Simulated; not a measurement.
# The refractive index n and extinction coefficient k of KMgF₃

KMgF₃ (space group Pm3̄m, No. 221); a = 3.986 Å. The program computed the response with LDA, for independent particles, on a mesh of 6 × 6 × 6 k-points, with Gaussian lines of 0.17 eV full width. The curves follow from the dielectric function.

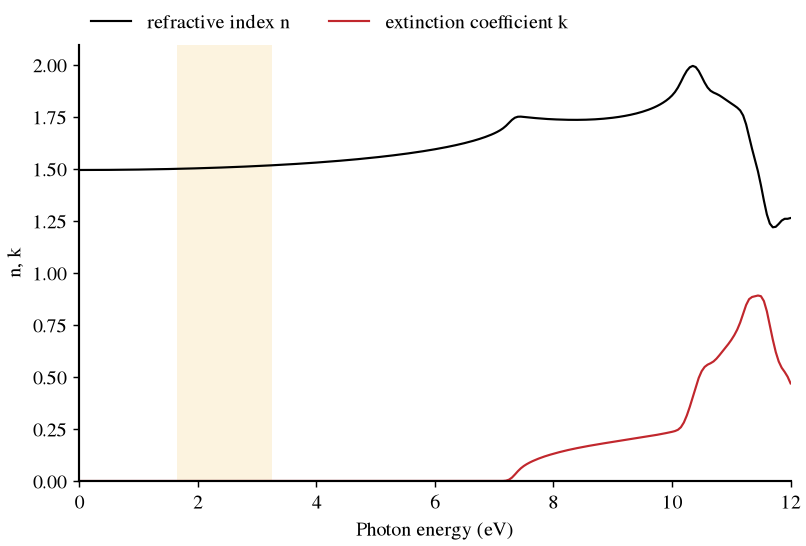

Far below the gap n is 1.49, and at 3 eV it has grown to 1.51. The smallest vertical gap on the mesh is 7.31 eV. n is largest at 10.3 eV, with 1.99. Visible light is shaded. All of it lies below the calculated gap, so a perfect crystal would be colourless at this level.

Weak waves in the curves can still stem from the k-mesh. Excitons, which would raise the index near the gap, are left out. Local fields are left out too. The smallest gap of all, 6.98 eV on the mesh, is indirect; the weak absorption that sets in there needs phonons and is missing here. LDA as a rule gives too small a gap, and with it too large a refractive index.

Cost of the run (SCF and optical response, LDA, KMgF3, 5 atoms, k-mesh 6×6×6, cutoff 420 eV, dense mesh 6×6×6): 6.3 s of wall time on 4 threads of Intel Xeon Platinum 8375C at 2.90GHz (Ice Lake), shared host.
